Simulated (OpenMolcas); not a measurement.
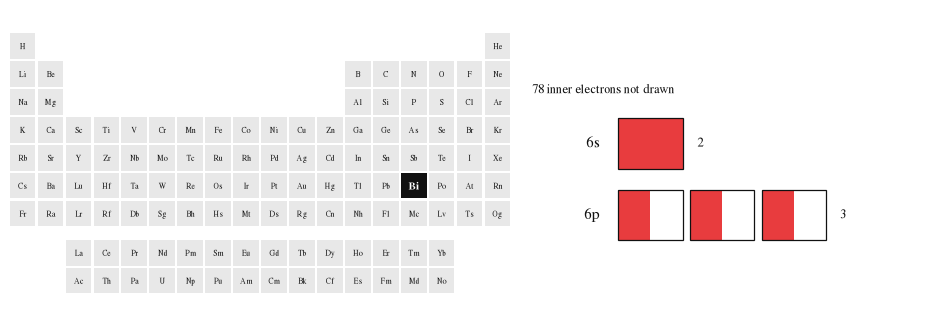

Figure 1. Left, the place of bismuth in the periodic table; right, the outer shells of the leading configuration of the lowest level: a box for each of the 2l + 1 orbitals, shaded by the share of the shell that is filled, with the electron count at the right.

## Multiconfigurational calculation, with input and output: Bi

- system: Bi.
- method: state-averaged SS-CASPT2, IPEA shift 0.25, imaginary shift 0.3 hartree, closed shells 5d 6s correlated, active space 3 electrons in the shell 6p, basis ANO-R2, X2C scalar Hamiltonian, spin-orbit coupling by RASSI with atomic mean-field integrals (OpenMolcas)

## The input
```
&GATEWAY
Coord
1

Bi 0.0 0.0 0.0
Basis=ANO-R2
Group=XYZ
NoMove
AngMom=0.0 0.0 0.0
AMFI
&SEWARD
&RASSCF
FileOrb=start.orb
Symmetry=2
Spin=4
nActEl=3 0 0
Inactive=21 19
Ras2=0 3
CIRoot=1 1 1
SDav=1
CIMx=300
Iter=120 100
PrWF=0.3
OrbListing=Nothing
MaxOrb=0
Atom
>>> COPY $Project.JobIph JOB001
&RASSCF
FileOrb=start.orb
Symmetry=2
Spin=2
nActEl=3 0 0
Inactive=21 19
Ras2=0 3
CIRoot=8 8 1
SDav=8
CIMx=300
Iter=120 100
PrWF=0.3
OrbListing=Nothing
MaxOrb=0
Atom
>>> COPY $Project.JobIph JOB002
&RASSI
NrOfJobIphs=2 1 8
1
1 2 3 4 5 6 7 8
IphNames
JOB001
JOB002
EJob
SpinOrbit
DIPRint=1.0
SOCoupling=1000.0
Subsets=2
MEES
Property=10
'ANGMOM' 1 'ANGMOM' 2 'ANGMOM' 3 'MLTPL  1' 1 'MLTPL  1' 2 'MLTPL  1' 3
'AMFI' 1 'AMFI' 2 'AMFI' 3 'MLTPL  2' 6
SOProperty=3
'ANGMOM' 1 'ANGMOM' 2 'ANGMOM' 3
>>> COPY JOB001 $Project.JobIph
&CASPT2
Multistate=1 1
Frozen=15 19
IPEA=0.25
Imaginary=0.3
MaxIter=60
WThr=0.0 0.3 0.05
PrWF=0.5
NoMix
>>> COPY JOB002 $Project.JobIph
&CASPT2
Multistate=8 1 2 3 4 5 6 7 8
Frozen=15 19
IPEA=0.25
Imaginary=0.3
MaxIter=60
WThr=0.0 0.3 0.05
PrWF=0.5
NoMix
```

The file start.orb holds starting orbitals from an earlier step. A driver script formed the levels outside the program, from RASSI's spin-orbit matrix and the CASPT2 energies (for multi-state variants, the effective Hamiltonian), averaged over the components of each term or state. The log and the time are those of the CASPT2 step.

Hardware: 1 CPU thread, shared host.

Launched with:
```bash
OMP_NUM_THREADS=1 MOLCAS_MEM=1689 MOLCAS_PROJECT=a pymolcas a.inp > a.log  # once for each step of the input, in one work folder
```

## Output (extracts)
```
--- CASPT2 ---
Orbital specifications:
      -----------------------

      Symmetry species                           1   2
                                                ag  au
      Frozen orbitals                           15  19
      Inactive orbitals                          6   0
      Active orbitals                            0   3
      Secondary orbitals                        21  20
      Deleted orbitals                           0   0
      Number of basis functions                 42  42
Type of calculation                        SS-CASPT2
      Fock operator                              state-specific
      IPEA shift                                 0.25
      Real shift                                 0.00
      Imaginary shift                            0.30
      The input orbitals will be transformed to quasi-canonical
Reference energy:      -21529.4690735014
      E2 (Non-variational):      -0.4786522794
      Shift correction:          -0.0027014628
      E2 (Variational):          -0.4813537422
      Total energy:          -21529.9504272436
      Residual norm:              0.0000003951
      Reference weight:           0.90982
      Contributions to the CASPT2 correlation energy
      Active & Virtual Only:         -0.0094701605
      One Inactive Excited:          -0.0918497234
      Two Inactive Excited:          -0.3773323955
::    CASPT2 Root  1     Total energy: -21529.95042724
--- CASPT2 ---
Orbital specifications:
      -----------------------

      Symmetry species                           1   2
                                                ag  au
      Frozen orbitals                           15  19
      Inactive orbitals                          6   0
      Active orbitals                            0   3
      Secondary orbitals                        21  20
      Deleted orbitals                           0   0
      Number of basis functions                 42  42
Type of calculation                        MS-CASPT2
      Fock operator                              state-specific
      IPEA shift                                 0.25
      Real shift                                 0.00
      Imaginary shift                            0.30
      The input orbitals will be transformed to quasi-canonical
Reference energy:      -21529.4115636180
      E2 (Non-variational):      -0.4859149465
      Shift correction:          -0.0031403612
      E2 (Variational):          -0.4890553077
      Total energy:          -21529.9006189257
      Residual norm:              0.0000001596
      Reference weight:           0.90531
      Contributions to the CASPT2 correlation energy
      Active & Virtual Only:         -0.0146039729
      One Inactive Excited:          -0.0917759100
      Two Inactive Excited:          -0.3795350636
Reference energy:      -21529.4115636180
      E2 (Non-variational):      -0.4860712039
      Shift correction:          -0.0031552166
      E2 (Variational):          -0.4892264205
      Total energy:          -21529.9007900385
      Residual norm:              0.0000001604
      Reference weight:           0.90518
      Contributions to the CASPT2 correlation energy
      Active & Virtual Only:         -0.0146828508
      One Inactive Excited:          -0.0918500102
      Two Inactive Excited:          -0.3795383429
::    CASPT2 Root  1     Total energy: -21529.90061893
::    CASPT2 Root  2     Total energy: -21529.90079004
::    CASPT2 Root  3     Total energy: -21529.90093741
::    CASPT2 Root  4     Total energy: -21529.90100905
::    CASPT2 Root  5     Total energy: -21529.90031926
::    CASPT2 Root  6     Total energy: -21529.86849892
::    CASPT2 Root  7     Total energy: -21529.86848992
::    CASPT2 Root  8     Total energy: -21529.86905584
::    MS-CASPT2 Root  1     Total energy: -21529.90131738
::    MS-CASPT2 Root  2     Total energy: -21529.90125777
::    MS-CASPT2 Root  3     Total energy: -21529.90098323
::    MS-CASPT2 Root  4     Total energy: -21529.90040356
::    MS-CASPT2 Root  5     Total energy: -21529.89971522
::    MS-CASPT2 Root  6     Total energy: -21529.86911920
::    MS-CASPT2 Root  7     Total energy: -21529.86888207
::    MS-CASPT2 Root  8     Total energy: -21529.86804092
```

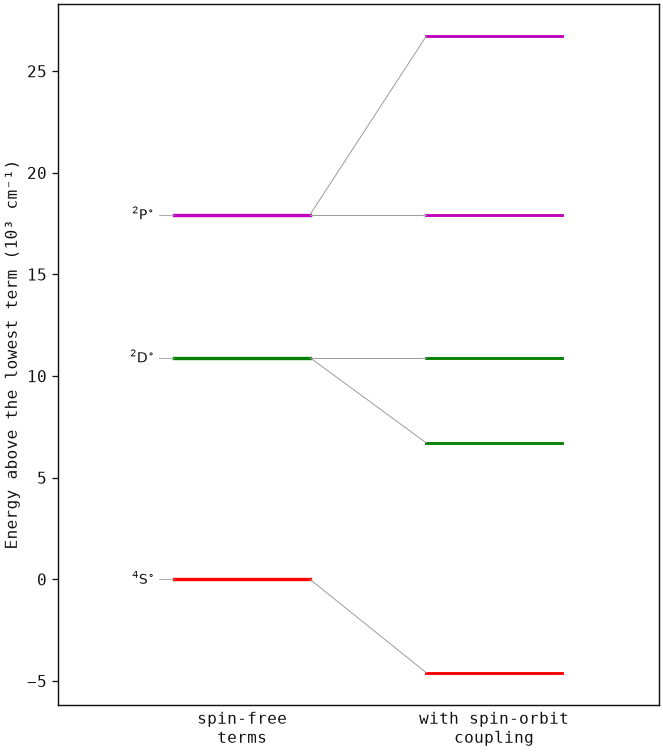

Figure 2. Terms of the Bi atom without and with spin-orbit coupling; the J values are left off. ⁴S° (at 0) gives the one level J = 3/2; ²D° (at 10,900 cm⁻¹) splits over 4,190 cm⁻¹ into J = 3/2, 5/2 from the bottom up (normal); ²P° (at 17,900 cm⁻¹) splits over 8,790 cm⁻¹ into J = 1/2, 3/2 from the bottom up (normal). The ground level lies 4,590 cm⁻¹ below the lowest term.

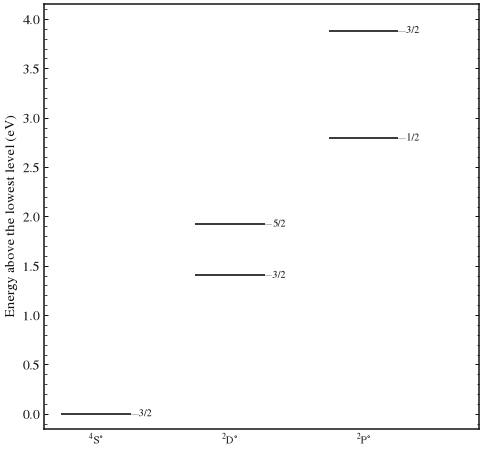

Figure 3. Level diagram of Bi I (neutral bismuth). The lowest level is 6p³ ⁴S°₃/₂. The first excited level, 6p³ ²D°₃/₂, lies at 1.40 eV. All levels drawn have odd parity, so no electric dipole line joins them. The leading LS term holds 81 % of a level on average, 72 % of the ground level. The ground level has g = 1.773. Spin-orbit coupling puts the ground level 0.570 eV below the lowest spin-free term.

| Configuration | Level | E (eV) |
| --- | --- | --- |
| 6p³ | ⁴S°₃/₂ | 0 |
| 6p³ | ²D°₃/₂ | 1.402 |
| 6p³ | ²D°₅/₂ | 1.922 |
| 6p³ | ²P°₁/₂ | 2.794 |
| 6p³ | ²P°₃/₂ | 3.883 |

## Key numbers

- outcome: converged
- lowest level: 6p³ ⁴S°₃/₂
- first excited level: 6p³ ²D°₃/₂, 11,307 cm⁻¹
- energy of the lowest spin-free term: −21529.95043 hartree
- energy of the lowest spin-orbit level: −21529.97136 hartree
- CASPT2 correlation energy: −0.4814 hartree
- largest spread among components of a term: 151.4 cm⁻¹
- lowest reference weight: 0.901
- wall time: 2.7 s

## Notes

The components of ²D°, which symmetry makes degenerate, are split by 151 cm⁻¹ in CASPT2, and those of 1 more by over 50 cm⁻¹. This is an artefact; the levels of such states rest on averages and are uncertain by about as much. The run is of multi-state type; this report uses its single-state energies. To bear in mind: spin-orbit splittings of 6p ions too small; some levels are strong mixtures of terms (leading term under 70 %); only configurations of the active space are included.
